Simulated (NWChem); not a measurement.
Excited-state calculation, with input and output: SnH₃F (part 1 of 3)

- system: SnH₃F, SMILES [H][Sn]([H])([H])[F]
- method: TDA (BPW91)/SBKJC-VDZ, RKS, core potentials sbkjc ecp, COSMO solvent pyridine (NWChem 7.3.0)

The geometry comes from this level: GFN2-xTB.

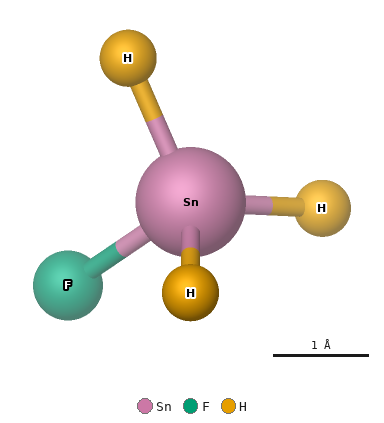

Fig. 1: The input geometry (ball-and-stick view, seen at a tilt). Sticks mark near contacts. Bond lengths as drawn: F–Sn 1.92 Å and H–Sn 1.66 Å.

### Key numbers

```json
{"quantity": "outcome", "value": "converged"}
{"quantity": "total energy", "value": "−29.407005 hartree"}
{"quantity": "solvation energy", "value": "−0.012212 hartree"}
{"quantity": "basis functions", "value": "22"}
{"quantity": "HOMO", "value": "−7.77 eV"}
{"quantity": "LUMO", "value": "−1.13 eV"}
{"quantity": "dipole moment", "value": "4.28 D"}
{"quantity": "lowest excitation", "value": "6.76 eV"}
{"quantity": "hardware", "value": "1 thread of Intel Xeon (Granite Rapids), 16 GiB of memory available, shared host"}
{"quantity": "wall time", "value": "2.8 s"}
{"quantity": "peak memory", "value": "0.11 GiB"}
```

### The input
```
start fh3sn
title "FH3Sn"
memory total 2200 mb
charge 0

geometry noautosym nocenter noautoz
load format xyz fh3sn.xyz
end

basis cartesian
* library "sbkjc vdz ecp"
end

ecp
Sn library "sbkjc ecp"
F library "sbkjc ecp"
end

cosmo
solvent pyridine
end

dft
xc becke88 perdew91
grid medium
convergence energy 1e-07
maxiter 100
mulliken
noprint "final vectors analysis"
end

tddft
cis
nroots 3
notriplet
end

task tddft energy
```

### File fh3sn.xyz
```
5
FH3Sn
Sn    -0.002590     0.002420    -0.166930
F      0.011740    -0.019270     1.757340
H      1.619230     0.010970    -0.538180
H     -0.817750     1.408460    -0.512480
H     -0.810630    -1.402580    -0.539750
```

Launched with:
```bash
nwchem fh3sn.nw > fh3sn.out
```

### Output
```
Northwest Computational Chemistry Package (NWChem) 7.3.0
             --------------------------------------------------------

           Job information
           ---------------

    nwchem branch   = 7.3.0
    use scalapack   = T
    input           = fh3sn.nw
    prefix          = fh3sn.
    data base       = ./fh3sn.db
    status          = startup
    nproc           =        1

           Memory information
           ------------------

    heap     =     72089594 doubles =      550.0 Mbytes
    stack    =     72089599 doubles =      550.0 Mbytes
    global   =    144179200 doubles =     1100.0 Mbytes (distinct from heap & stack)
    total    =    288358393 doubles =     2200.0 Mbytes
    verify   = yes
    hardfail = no

           Directory information
           ---------------------

  0 permanent = .
  0 scratch   = .

                                NWChem Input Module
                                -------------------

                                       FH3Sn
                                       -----

 Scaling coordinates for geometry "geometry" by  1.889725989
 (inverse scale =  0.529177249)

                             Geometry "geometry" -> ""
                             -------------------------

 Output coordinates in angstroms (scale by  1.889725989 to convert to a.u.)

  No.       Tag          Charge          X              Y              Z
 ---- ---------------- ---------- -------------- -------------- --------------
    1 Sn                  50.0000    -0.00259000     0.00242000    -0.16693000
    2 F                    9.0000     0.01174000    -0.01927000     1.75734000
    3 H                    1.0000     1.61923000     0.01097000    -0.53818000
    4 H                    1.0000    -0.81775000     1.40846000    -0.51248000
    5 H                    1.0000    -0.81063000    -1.40258000    -0.53975000

      Atomic Mass
      -----------

      Sn               117.901800
      F                 18.998400
      H                  1.007825

 Effective nuclear repulsion energy (a.u.)     177.1343838006

            Nuclear Dipole moment (a.u.)
            ----------------------------
        X                 Y               Z
 ---------------- ---------------- ----------------
    -0.0623420604    -0.0672364507    11.1099825458

            XYZ format geometry
            -------------------
     5
 geometry
 Sn                   -0.00259000     0.00242000    -0.16693000
 F                     0.01174000    -0.01927000     1.75734000
 H                     1.61923000     0.01097000    -0.53818000
 H                    -0.81775000     1.40846000    -0.51248000
 H                    -0.81063000    -1.40258000    -0.53975000

 ==============================================================================
                                internuclear distances
 ------------------------------------------------------------------------------
       center one      |      center two      | atomic units |  angstroms
 ------------------------------------------------------------------------------
    2 F                |   1 Sn               |     3.63667  |     1.92445
    3 H                |   1 Sn               |     3.14411  |     1.66379
    4 H                |   1 Sn               |     3.13993  |     1.66158
    5 H                |   1 Sn               |     3.14283  |     1.66311
 ------------------------------------------------------------------------------
                         number of included internuclear distances:          4
 ==============================================================================

 ==============================================================================
                                 internuclear angles
 ------------------------------------------------------------------------------
        center 1       |       center 2       |       center 3       |  degrees
 ------------------------------------------------------------------------------
    2 F                |   1 Sn               |   3 H                |   102.47
    2 F                |   1 Sn               |   4 H                |   102.78
    2 F                |   1 Sn               |   5 H                |   102.61
    3 H                |   1 Sn               |   4 H                |   115.31
    3 H                |   1 Sn               |   5 H                |   115.34
    4 H                |   1 Sn               |   5 H                |   115.46
 ------------------------------------------------------------------------------
                            number of included internuclear angles:          6
 ==============================================================================

 Summary of "ao basis" -> "" (cartesian)
 ------------------------------------------------------------------------------
       Tag                 Description            Shells   Functions and Types
 ---------------- ------------------------------  ------  ---------------------
 *                       sbkjc vdz ecp                on all atoms

                 ECP       "ecp basis" -> "" (cartesian)
                -----
  [basis functions not shown]

                                 NWChem DFT Module
                                 -----------------

                                       FH3Sn

                      Basis "ao basis" -> "ao basis" (cartesian)
                      -----
  [basis functions not shown]

 Summary of "ao basis" -> "ao basis" (cartesian)
 ------------------------------------------------------------------------------
       Tag                 Description            Shells   Functions and Types
 ---------------- ------------------------------  ------  ---------------------
 Sn                      sbkjc vdz ecp               4        8   2s2p
 F                       sbkjc vdz ecp               4        8   2s2p
 H                       sbkjc vdz ecp               2        2   2s

 Summary of "ao basis" -> "ao basis" (cartesian)
 ------------------------------------------------------------------------------
       Tag                 Description            Shells   Functions and Types
 ---------------- ------------------------------  ------  ---------------------
 Sn                      sbkjc vdz ecp               4        8   2s2p
 F                       sbkjc vdz ecp               4        8   2s2p
 H                       sbkjc vdz ecp               2        2   2s

 in cosmo_initialize ...
 calling solv_data for solv:pyridine

 solvent parameters
 solvname_short: pyridine
 solvname_long:  pyridine
 dielec:       12.9780

          ---------------
          -cosmo- solvent
          ---------------
 Cosmo: York-Karplus, doi: 10.1021/jp992097l
 dielectric constant -eps-     =  12.98
 screen = (eps-1)/(eps    )    =   0.92295
 surface charge correction     = lagrangian

   van der Waals surface
 --------------------------

 ---------- ATOMIC COORDINATES (A.U.) ------------ VDWR(ANG.) --
     1   -0.00489439    0.00457314   -0.31545196     2.223
     2    0.02218538   -0.03641502    3.32089107     1.720
     3    3.05990101    0.02073029   -1.01701273     1.300
     4   -1.54532343    2.66160347   -0.96844677     1.300
     5   -1.53186858   -2.65049188   -1.01997960     1.300
 number of segments per atom =         32
 number of   points per atom =         32
 atom (   nspa,  nppa )
 ----------------------
    1 (     22,     0 )       0
    2 (     24,     0 )       0
    3 (     18,     0 )       0
    4 (     18,     0 )       0
    5 (     18,     0 )       0
 number of -cosmo- surface points =      100
 molecular surface =     86.317 angstrom**2
 molecular volume  =     68.049 angstrom**3
 G(cav/disp)       =      1.292 kcal/mol
 -lineq- algorithm             =   0
 -bem- low  level              =   2
 -bem- from -octahedral-
 gaussian surface charge width =   4.50000
 degree of switching           =   1.00000
 switching function tolerance  =   0.00010
 atomic radii =
 --------------
    1  4.000  2.223
    2  7.000  1.720
    3  1.000  1.300
    4  1.000  1.300
    5  1.000  1.300
 ...... end of -cosmo- initialization ......

  Caching 1-el integrals

            General Information
            -------------------
          SCF calculation type: DFT
          Wavefunction type:  closed shell.
          No. of atoms     :     5
          No. of electrons :    14
           Alpha electrons :     7
            Beta electrons :     7
          Charge           :     0
          Spin multiplicity:     1
          Use of symmetry is: off; symmetry adaption is: off
          Maximum number of iterations: 100
          AO basis - number of functions:    22
                     number of shells:    14
          Convergence on energy requested:  1.00D-07
          Convergence on density requested:  1.00D-05
          Convergence on gradient requested:  5.00D-04

              XC Information
              --------------
                    Becke 1988 Exchange Functional  1.000
                Perdew 1991 Correlation Functional  1.000 non-local
            Perdew 1991 LDA Correlation Functional  1.000 local

             Grid Information
             ----------------
          Grid used for XC integration:  medium
          Radial quadrature: Mura-Knowles
          Angular quadrature: Lebedev.
          Tag              B.-S. Rad. Rad. Pts. Rad. Cut. Ang. Pts.
          ---              ---------- --------- --------- ---------
          Sn                  1.45      123           7.0       590
          F                   0.50       49           8.0       434
          H                   0.35       45           8.0       434
          Grid pruning is: on
          Number of quadrature shells:   307
          Spatial weights used:  Erf1

          Convergence Information
          -----------------------
          Convergence aids based upon iterative change in
          total energy or number of iterations.
          Levelshifting, if invoked, occurs when the
          HOMO/LUMO gap drops below (HL_TOL):  1.00D-02
          DIIS, if invoked, will attempt to extrapolate
          using up to (NFOCK): 10 stored Fock matrices.

                    Damping( 0%)  Levelshifting(0.5)       DIIS
                  --------------- ------------------- ---------------
          dE  on:    start            ASAP                start
          dE off:    2 iters        100 iters           100 iters

      Screening Tolerance Information
      -------------------------------
          Density screening/tol_rho:  1.00D-10
          AO Gaussian exp screening on grid/accAOfunc:  16
          CD Gaussian exp screening on grid/accCDfunc:  20
          XC Gaussian exp screening on grid/accXCfunc:  20
          Schwarz screening/accCoul:  1.00D-08

      Superposition of Atomic Density Guess
      -------------------------------------

 Sum of atomic energies:         -30.45967369

      Non-variational initial energy
      ------------------------------

 Total energy =     -28.174751
 1-e energy   =     -78.513267
 2-e energy   =      34.293301
 HOMO         =      -0.397223
 LUMO         =       0.004059

   Time after variat. SCF:      0.0

     ---------------------------------------------
      Total Density - Mulliken Population Analysis
     ---------------------------------------------

    Atom       Charge   Shell Charges
 -----------   ------   -------------------------------------------------------
    1 Sn   4     2.95   1.30  1.47  0.03  0.14
    2 F    7     7.77   1.51  4.46  0.45  1.36
    3 H    1     1.09   0.38  0.71
    4 H    1     1.09   0.38  0.71
    5 H    1     1.09   0.38  0.71
   Time prior to 1st pass:      0.0

 Grid_pts file          = ./fh3sn.gridpts.0
 Record size in doubles =  12289        No. of grid_pts per rec  =   3070
 Max. records in memory =     66        Max. recs in file   = *********

           Memory utilization after 1st SCF pass:
           Heap Space remaining (MW):       37.72            37718994
          Stack Space remaining (MW):       72.09            72089308

   convergence    iter        energy       DeltaE   RMS-Dens  Diis-err    time
 ---------------- ----- ----------------- --------- --------- ---------  ------
     COSMO gas phase
 d= 0,ls=0.0,diis     1    -29.3280965201 -4.54D+01  8.94D-02  4.37D-01     0.2
 d= 0,ls=0.0,diis     2    -28.9024378339  4.26D-01  6.19D-02  4.68D+00     0.2
 d= 0,ls=0.0,diis     3    -29.3939290211 -4.91D-01  3.32D-03  6.48D-03     0.3
 d= 0,ls=0.0,diis     4    -29.3947645649 -8.36D-04  6.41D-04  1.24D-04     0.4
 d= 0,ls=0.0,diis     5    -29.3947919840 -2.74D-05  9.31D-05  3.56D-06     0.5
 d= 0,ls=0.0,diis     6    -29.3947926251 -6.41D-07  6.65D-06  4.79D-08     0.6
 d= 0,ls=0.0,diis     7    -29.3947926303 -5.12D-09  2.17D-06  1.32D-09     0.6

           Memory utilization after 1st SCF pass:
           Heap Space remaining (MW):       37.72            37718602
          Stack Space remaining (MW):       72.09            72089308

   convergence    iter        energy       DeltaE   RMS-Dens  Diis-err    time
 ---------------- ----- ----------------- --------- --------- ---------  ------
     COSMO solvation phase
 d= 0,ls=0.0,diis     1    -29.4055173901 -1.07D-02  8.14D-03  3.15D-03     0.7
 d= 0,ls=0.0,diis     2    -29.4062637773 -7.46D-04  2.27D-03  6.74D-03     0.8
 d= 0,ls=0.0,diis     3    -29.4069921580 -7.28D-04  5.27D-04  8.68D-05     0.9
 d= 0,ls=0.0,diis     4    -29.4070046600 -1.25D-05  6.81D-05  1.31D-06     1.0
 d= 0,ls=0.0,diis     5    -29.4070048705 -2.11D-07  1.04D-05  3.74D-08     1.1
 d= 0,ls=0.0,diis     6    -29.4070048794 -8.89D-09  4.44D-07  1.02D-10     1.2

         Total DFT energy =      -29.407004879442
      One electron energy =      -80.148240409777
           Coulomb energy =       41.384261177361
    Exchange-Corr. energy =       -6.792510695829
 Nuclear repulsion energy =       16.045215423133

             COSMO energy =        0.104269625670

 Numeric. integr. density =       14.000000134309

     Total iterative time =      1.1s

                                   COSMO solvation results
                                   -----------------------

                 gas phase energy =       -29.394792630270
                 sol phase energy =       -29.407004879442
 (electrostatic) solvation energy =         0.012212249172 (    7.66 kcal/mol)

                       DFT Final Molecular Orbital Analysis
                       ------------------------------------

 Vector    1  Occ=2.000000D+00  E=-1.004978D+00
              MO Center=  1.1D-02, -1.8D-02,  1.7D+00, r^2= 3.9D-01
   Bfn.  Coefficient  Atom+Function         Bfn.  Coefficient  Atom+Function
  ----- ------------  ---------------      ----- ------------  ---------------
     9      0.736009  2 F  s                 13      0.268744  2 F  s
    12     -0.093119  2 F  pz                 1      0.090515  1 Sn s
     4      0.058341  1 Sn pz

 Vector    2  Occ=2.000000D+00  E=-4.863320D-01
              MO Center= -1.0D-03,  2.0D-03, -5.6D-02, r^2= 2.4D+00
   Bfn.  Coefficient  Atom+Function         Bfn.  Coefficient  Atom+Function
  ----- ------------  ---------------      ----- ------------  ---------------
     1      0.717110  1 Sn s                 12     -0.228687  2 F  pz
     9     -0.135389  2 F  s                 13     -0.111322  2 F  s
    17      0.111135  3 H  s                 19      0.111551  4 H  s
    21      0.111113  5 H  s                 18      0.100927  3 H  s
    20      0.101130  4 H  s                 22      0.100846  5 H  s

 Vector    3  Occ=2.000000D+00  E=-3.429177D-01
              MO Center=  1.8D-03, -6.7D-03,  1.2D+00, r^2= 2.1D+00
   Bfn.  Coefficient  Atom+Function         Bfn.  Coefficient  Atom+Function
  ----- ------------  ---------------      ----- ------------  ---------------
    12      0.667734  2 F  pz                 4     -0.298282  1 Sn pz
    16      0.281397  2 F  pz                 1      0.121710  1 Sn s
     9      0.089540  2 F  s                 20      0.082439  4 H  s
    22      0.078354  5 H  s                 18      0.076935  3 H  s
    19      0.073253  4 H  s                 13      0.070197  2 F  s
```
